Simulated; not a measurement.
**Run report: Ca3SnO, single-point calculation**

- system: Ca3SnO (Pm-3m, 5 atoms in the cell)
- method: DFT PBEsol, scalar-relativistic, plane waves, PAW, no spin polarisation

The structure was made by swapping elements on the sites of another compound; it need not be a known phase. It belongs to a series of runs on one base structure; here: Pb -> Sn on all its sites, cell and atoms relaxed. Figures and captions count atoms from 1; the log counts them from 0 in places.

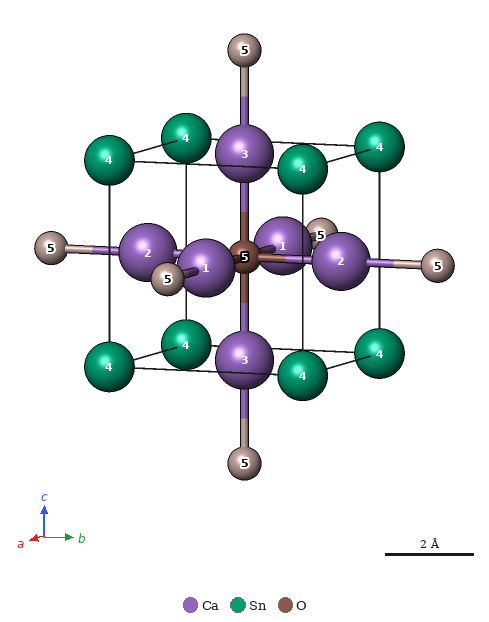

**Figure 1.** The structure (ball-and-stick view of the cell of the calculation, seen slightly off an axis; neighbours outside the cell are drawn fainter; atoms are numbered from 1 in the order of the input). An atom can appear more than once, as a periodic image.

The input:
```yaml
crystal:
  lattice:
    - [4.7683361365, 0.0, 0.0]
    - [0.0, 4.7683361365, 0.0]
    - [0.0, 0.0, 4.7683361365]
  atoms:
    - { symbol: Ca, position: [0.0, 0.5, 0.5] }
    - { symbol: Ca, position: [0.5, 0.0, 0.5] }
    - { symbol: Ca, position: [0.5, 0.5, 0.0] }
    - { symbol: Sn, position: [0.0, 0.0, 0.0] }
    - { symbol: O, position: [0.5, 0.5, 0.5] }
basis:
  ecutwfc: 420
kpoints:
  mp_grid: { grid: [4, 4, 4] }
hamiltonian:
  xc: pbesol
scf:
  occupations: { method: gaussian, width: 0.1 }
output:
  forces: true
  stress: true
  eigenvalues: true
```

Run on 1 thread of Intel Xeon (Granite Rapids), 16 GiB of memory available, shared host.

Run as:
```bash
dft run input.yaml --threads 1 --pin off --max-ram 2560MiB --backend cpu --events-out ev --progress --plain --runs-dir out
```

What the program printed:
```
Engine: dft, x86_64-unknown-linux-gnu
Pseudopotentials: kind: paw
Pseudopotential: Ca, paw, valence charge 10, recommended cutoff 420 eV (normal), Ca.paw
Pseudopotential: Sn, paw, valence charge 14, recommended cutoff 420 eV (normal), Sn.paw
Pseudopotential: O, paw, valence charge 6, recommended cutoff 420 eV (normal), O.paw
Functional definition: PBEsol
  exchange = pbesol_x
  correlation = pbesol_c
Crystal: 5 atoms, lattice volume = 108.418 Å³
Basis set: ecut = 420 eV, 2103 PW (Γ), exchange–correlation on 64×64×64 points (8 copies of the dense FFT grid, shifted against one another)
Bands: 30, of which v1, the nominal top of the filled ones, is band 25 counted from 1 (24 counted from 0)
Symmetry: 48 space group operations
Space group: Pm-3m (ITA 221), of the structure as read, at distance tolerance 4.8e-5 Å
k-points: 10 of 64
Non-local potential: Ca, projectors of the file, l = 0: 3, l = 1: 2, l = 2: 2
Non-local potential: Sn, projectors of the file, l = 0: 2, l = 1: 2, l = 2: 2, l = 3: 2
Non-local potential: O, projectors of the file, l = 0: 2, l = 1: 2, l = 2: 1
PAW form: soft (Blöchl's): semilocal exchange-correlation on the pseudo side does not see the compensation charge
PAW frozen core: Ca, regenerated for the run's functional, and the local potential with it (the file was generated under x = pbe(κ = 0.804, μ = 0.2195149727645171), c = pbe(β = 0.06672455060314922))
PAW frozen core: Sn, regenerated for the run's functional, and the local potential with it (the file was generated under x = pbe(κ = 0.804, μ = 0.2195149727645171), c = pbe(β = 0.06672455060314922))
PAW frozen core: O, regenerated for the run's functional, and the local potential with it (the file was generated under x = pbe(κ = 0.804, μ = 0.2195149727645171), c = pbe(β = 0.06672455060314922))
PAW one-centre angular grid: Ca, 110 points (default); XC on 64 Gauss nodes
PAW one-centre angular grid: Sn, 590 points (default); XC on 64 Gauss nodes
PAW one-centre angular grid: O, 110 points (default); XC on 64 Gauss nodes
Initial density: superposition of atomic densities (neutral atoms: chi_scale 0, normalization atom), corrected by the library's trained network
Initial wavefunctions: pseudopotential atomic-orbital guess
Functional: x = pbesol(κ = 0.804, μ = 0.12345679012345678), c = pbesol(β = 0.046)
SCF iter   1: F=—  HF=-11897.718069 eV  |F-HF|=—  |Δ(HF+E_count)|=         —  Δρ=7.18e-3  dr2=4.76e-2  ethr=1.77e-3  ⟨swp⟩=9.2  Hψ=1508  notcnv=0
preconditioner: auto → Resta (q_TF=auto, 2.398 Å⁻¹)  ε∞=2.8  [insulator: Δε(μ)=0.190 eV  Ē_g=17.514 eV  σ=0.100 eV  W_gap=0.65  n_scr=26 (ndim 8)  ℏωp=23.7 eV  f_vac=0.000  D(μ)=0.51/eV (n_scr^D=0)  ε∞_Penn≈2.8]
SCF iter   2: F=—  HF=-11897.707892 eV  |F-HF|=—  |Δ(HF+E_count)|=   1.02e-2  Δρ=3.00e-3  dr2=7.65e-3  ethr=9.51e-5  ⟨swp⟩=2.0  Hψ=489  notcnv=0  defer=3
SCF iter   3: F=—  HF=-11897.706270 eV  |F-HF|=—  |Δ(HF+E_count)|=   1.62e-3  Δρ=9.36e-4  dr2=8.27e-4  ethr=1.53e-5  ⟨swp⟩=2.0  Hψ=352  notcnv=0  defer=3
SCF iter   4: F=—  HF=-11897.706139 eV  |F-HF|=—  |Δ(HF+E_count)|=   1.31e-4  Δρ=2.55e-4  dr2=5.22e-5  ethr=1.65e-6  ⟨swp⟩=3.0  Hψ=570  notcnv=0  defer=3
SCF iter   5: F=—  HF=-11897.706000 eV  |F-HF|=—  |Δ(HF+E_count)|=   1.39e-4  Δρ=5.94e-5  dr2=3.87e-6  ethr=1.04e-7  ⟨swp⟩=2.0  Hψ=496  notcnv=0  defer=3
SCF iter   6: F=—  HF=-11897.706000 eV  |F-HF|=—  |Δ(HF+E_count)|=   1.06e-7  Δρ=1.39e-5  dr2=1.47e-7  ethr=7.74e-9  ⟨swp⟩=2.0  Hψ=425  notcnv=0  defer=3
SCF iter   7: F=-11897.706000 eV  HF=-11897.706000 eV  |F-HF|=1.68e-9  |Δ(HF+E_count)|=   7.55e-8  Δρ=3.11e-6  dr2=6.38e-9  ethr=2.00e-10  ⟨swp⟩=8.1  Hψ=1289  notcnv=0
SCF 1 converged in 7 iterations: F = -11897.706000 eV  dr2 = 6.38e-9
  greatest PAW one-centre occupation: 0.996 electrons in one spin orbital (limit 2), on the Ca atom at site 1 (counted from 0), in its partial waves of l = 0
SCF converged after 7 iterations
Free energy (F): -11897.706000 eV
Harris-Foulkes:  -11897.706000 eV  (|F-HF|=1.68e-9)
Internal energy: -11897.703418 eV  (E = F + TS)
E sigma→0 (E₀):  -11897.704709 eV
Entropy (-TS):   -0.002582 eV (-0.516 meV/atom)
Fermi energy:    9.754892 eV
--- Per-component energies (eV) ---
  E_band       = -454.811853
  E_kinetic    = 1201.968317
  E_local      = -3263.060467  (includes V_loc(G=0)·N_el)
  E_nonlocal   = 212.164301
  E_hartree    = 1344.023760
  E_xc         = -862.153803
  E_vxc        = -705.157014  (∫ρ·V_xc dr)
  E_paw        = -6730.040519  (= ΣΔE_a)
  E_vpaw       = -588.774518  (= ΣTr[D̂ρ^β])
  E_aug_tail   = 0.002413  (compensation charges beyond the density's cutoff)
  E_ewald      = -3801.283930
  E_core_change = 0.676511  (= ΣΔE_core)
  E_smearing   = -0.002582  (= −TS)
  E_closure    = -0.000000  (closes the sum)
  Σ components = -11897.706000   (vs F -11897.706000, Δ=0.00e0)
--- Forces (eV/Å), atoms counted from 1 ---
  atom   1  Ca     0.00000000     0.00000000     0.00000000
  atom   2  Ca     0.00000000    -0.00000000     0.00000000
  atom   3  Ca     0.00000000     0.00000000    -0.00000000
  atom   4  Sn    -0.00000000     0.00000000    -0.00000000
  atom   5  O      0.00000000    -0.00000000     0.00000000
  max |Σ_I F_I| component: 1.05e-28 eV/Å
--- Stress (GPa, compression-positive) ---
        0.164690      -0.000000       0.000000
       -0.000000       0.164690       0.000000
        0.000000       0.000000       0.164690
  P = ⅓ Tr σ = 0.1647 GPa (1.647 kbar)
--- Band table (eV; the first three rows and the last of 10) ---
  k-point 0: bands = ["-31.3676", "-31.2642", "-31.2642", "-12.7064", "-12.7064", "-12.7064", "-12.4101", "-12.4101", "-12.4101", "-12.2720", "-12.2720", "-12.2720", "-10.7690", "-10.7690", "-10.7690", "-10.7612", "-10.7612", "-9.1685", "1.9568", "5.5202", "5.5202", "5.5202", "9.5973", "9.5973", "9.7837", "9.7837", "9.7837", "10.4001", "10.4001", "10.4001"]
  k-point 1: bands = ["-31.3543", "-31.2771", "-31.2641", "-12.7122", "-12.6733", "-12.6733", "-12.4255", "-12.4255", "-12.4187", "-12.3966", "-12.2952", "-12.2952", "-10.7689", "-10.7629", "-10.7629", "-10.7585", "-10.7564", "-8.9428", "2.2194", "5.0638", "5.4622", "5.4622", "7.5491", "9.1073", "9.1073", "10.0466", "10.5959", "10.8892", "11.5198", "11.5198"]
  k-point 2: bands = ["-31.3331", "-31.2978", "-31.2639", "-12.7157", "-12.6302", "-12.6302", "-12.5110", "-12.4516", "-12.4516", "-12.4272", "-12.3177", "-12.3177", "-10.7688", "-10.7569", "-10.7569", "-10.7558", "-10.7517", "-8.7257", "2.5344", "4.7152", "5.4061", "5.4061", "6.3823", "8.7882", "8.7882", "10.7228", "10.8698", "12.0534", "12.4615", "12.4740"]
  k-point 9: bands = ["-31.2971", "-31.2971", "-31.2971", "-13.4085", "-12.6421", "-12.6421", "-12.6421", "-12.2750", "-12.2750", "-12.2750", "-12.2590", "-12.2590", "-10.7703", "-10.7703", "-10.7703", "-10.7537", "-10.7537", "-8.0589", "2.9737", "4.2461", "4.2461", "4.2461", "8.0609", "8.0609", "8.0609", "10.6938", "10.6938", "10.6938", "12.3941", "12.3941"]
```

Key numbers:

| quantity | value |
| --- | --- |
| outcome | converged |
| space group (tolerance 0.01 Å) | Pm-3m (221) |
| electrons treated | 50 |
| free energy | −11897.7060 eV |
| Fermi energy | 9.755 eV |
| gap on the k-point mesh | none (metallic) |
| pressure | 0.16 GPa |
| largest force (length of the vector) | under 0.001 eV/Å |
| wall time | 1.1 s |
| peak memory | 0.41 GiB |
